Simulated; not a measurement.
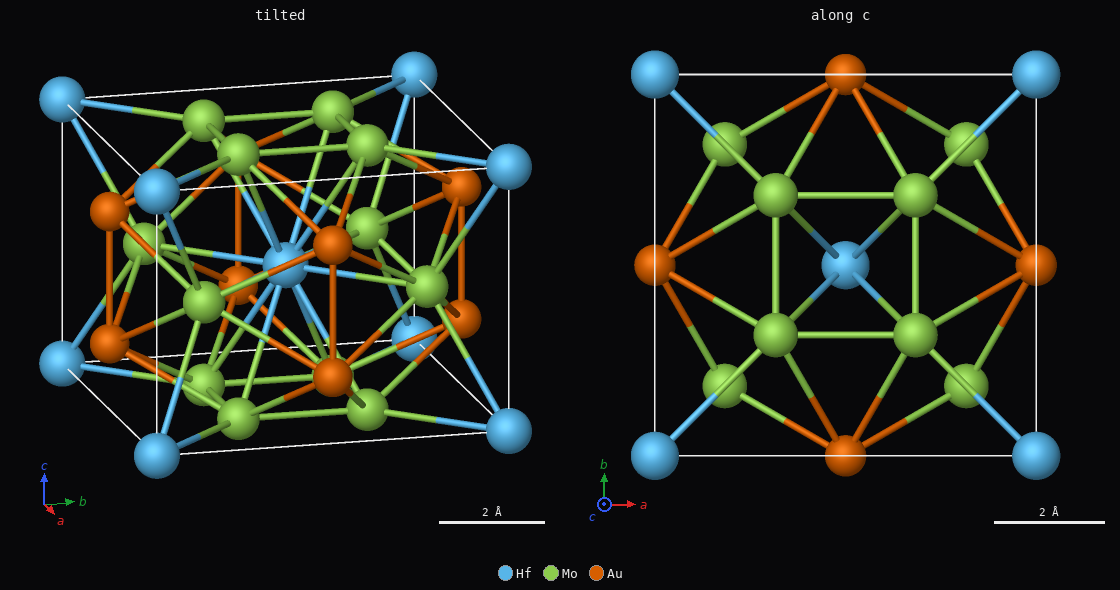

Ball-and-stick drawing of the structure, looking slightly off an axis and along the c axis. The conventional unit cell is drawn as a box. Cell: a = 6.95 Å, b = 6.95 Å, c = 5.22 Å, α = 90.00°, β = 90.00°, γ = 90.00°.

The cell started as a structure type filled with these elements by a generator (whether the compound takes this form wasn't checked). Earlier steps of the study may have refined or changed the cell and positions. A calculation with the program used it as input.

> Explain the picture.

The stoichiometry is HfMo$_{4}$Au$_{2}$. It is body-centred tetragonal, space group I4/mmm (No. 139). There are 14 atoms in the cell: 2 Hf, 8 Mo, 4 Au. Each Hf atom is coordinated by twelve Mo at about 3.1 to 3.2 Å. Au is coordinated by eight Mo and two Au (about 2.9 Å to Mo, 2.6 Å to Au). Not all metal-metal contacts are counted. The bonds build a three-dimensional framework.

Results below were computed with DFT PBE, scalar-relativistic, plane waves, PAW; the settings were a 420 eV plane-wave basis, k-points about 0.15 Å⁻¹ apart, Gaussian smearing of 0.1 eV, no spin polarisation.

> Predict the gap.

A metal: bands cross the Fermi level.

> How charged are the atoms, by the Bader scheme?

Hf +1.25 e; Mo +0.04 e; Au -0.70 e.

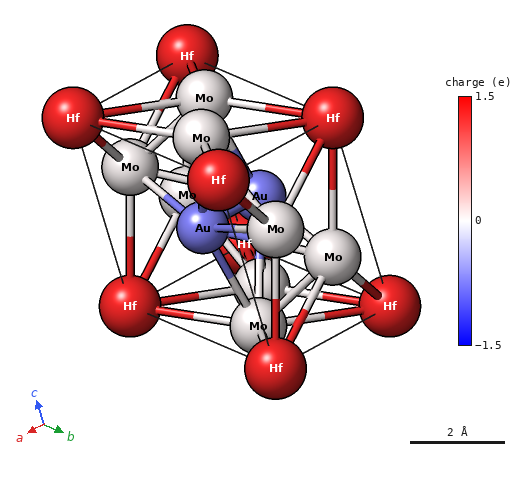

The atoms coloured by those charges. The run's cell of 7 atoms is drawn in a reduced setting, so axes and origin can differ from the first picture.

> Does the calculation find this structure at rest?

Yes. All forces vanish to within 0.01 eV/Å. The pressure is 0.0 GPa, close to zero.

Cost: the PBE single point behind this (7 atoms in its input) took 6.9 min on one thread of Intel Xeon at 2.5 GHz (Skylake/Cascade Lake), with a peak memory of 1.2 GiB. Launch command: `dft run input.yaml --threads 1 --pin off --max-ram 2560MiB --backend cpu --events-out ev --progress --plain --runs-dir out`. The host was shared, so the time is rough. The program was a development build.
